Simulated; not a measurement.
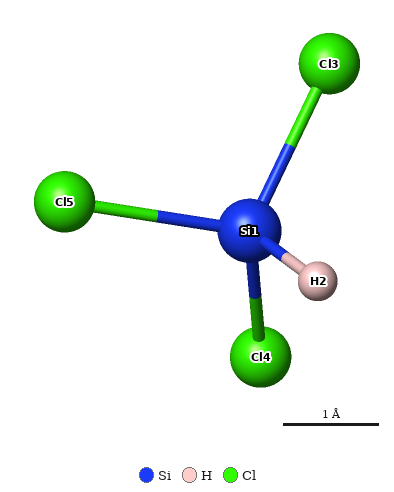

Figure 1. The structure (ball-and-stick view, seen at a tilt; atoms are numbered from 1 in the order of the input). Bond lengths as drawn: Cl–Si 2.03 Å and H–Si 1.47 Å.

# SiHCl3: single-point calculation

System: SiHCl3.
Method: RKS CAM-B3LYP-D4/def2-TZVPP.

The geometry comes from this level: PBE0-D4/def2-TZVP.

## Input
```yaml
crystal:
  periodic: [false, false, false]
  atoms:
    - {symbol: Si, position_ang: [-0.293993, 0.519223, -1.322687]}
    - {symbol: H, position_ang: [1.169998, 0.622495, -1.388963]}
    - {symbol: Cl, position_ang: [-1.085063, 0.954556, -3.140476]}
    - {symbol: Cl, position_ang: [-0.814816, -1.369393, -0.792013]}
    - {symbol: Cl, position_ang: [-1.002094, 1.829875, 0.055847]}
basis:
  gaussian: {orbitals: def2-TZVPP}
hamiltonian: {xc: {name: CAM-B3LYP}, dispersion: d4}
```

Hardware: 8 threads of Arm Neoverse V2, 23 GiB of memory available, shared host.

Run as:
```bash
dft run in.yaml --threads 8 --pin off --events-out ev --progress --plain --max-ram 19148MiB
```

## Output
```
Functional definition: CAM-B3LYP
  name "CAM-B3LYP"
  cite "Yanai, Tew & Handy, Chem. Phys. Lett. 393, 51 (2004) doi:10.1016/j.cplett.2004.06.011"
  cite "Iikura, Tsuneda, Yanai & Hirao, J. Chem. Phys. 115, 3540 (2001) doi:10.1063/1.1383587"
  cite "Becke, Phys. Rev. A 38, 3098 (1988) doi:10.1103/PhysRevA.38.3098"
  cite "Lee, Yang & Parr, Phys. Rev. B 37, 785 (1988) doi:10.1103/PhysRevB.37.785"
  cite "Vosko, Wilk & Nusair, Can. J. Phys. 58, 1200 (1980) doi:10.1139/p80-159"
  parameter alpha = 0.19
  parameter beta = 0.46
  parameter omega = 0.33/bohr
  parameter ac = 0.81
  # Exact exchange under (alpha + beta erf(omega r))/r, Becke's under what is left of 1/r.
  exchange = (1 - alpha - beta)*b88_x + beta*b88_x_sr(omega) + alpha*exact_x + beta*exact_x_lr(omega)
  correlation = (1 - ac)*vwn5_c + ac*lyp_c
1289 factors; their error is unknown
218 factors; integrals over basis functions are off by at most 1.3e-5 eV
mean field evaluation 1: about -45468.0922 eV, gradient 1.8e1 eV
mean field evaluation 2: about -45468.3002 eV, gradient 1.6e1 eV
mean field evaluation 4: about -45468.7752 eV, gradient 6.9e-1 eV
mean field evaluation 8: about -45468.8506 eV, gradient 1.1e-1 eV
mean field -45468.85058374 eV, -1670.9494390587 hartree, gradient 2.0e-5 eV, S^2 0.000000; 0 other end points of the search recorded, 0 dependent functions left out
reference -45468.85071354 eV, -1670.9494438286 hartree; 33, 33 occupied and 149, 149 virtual orbitals, 1289 factors
Total energy: -45469.01638892 eV, -1670.9555322864 hartree
```

## Results in brief

| quantity | value |
| --- | --- |
| outcome | converged |
| total energy | −45469.0164 eV |
| mean-field energy | −45468.8507 eV |
| dispersion energy | −0.1657 eV |
| SCF solution under orbital rotations | stable |
| wall time | 0.95 s (CPU time 5.8 s) |
| peak memory | 0.64 GiB |
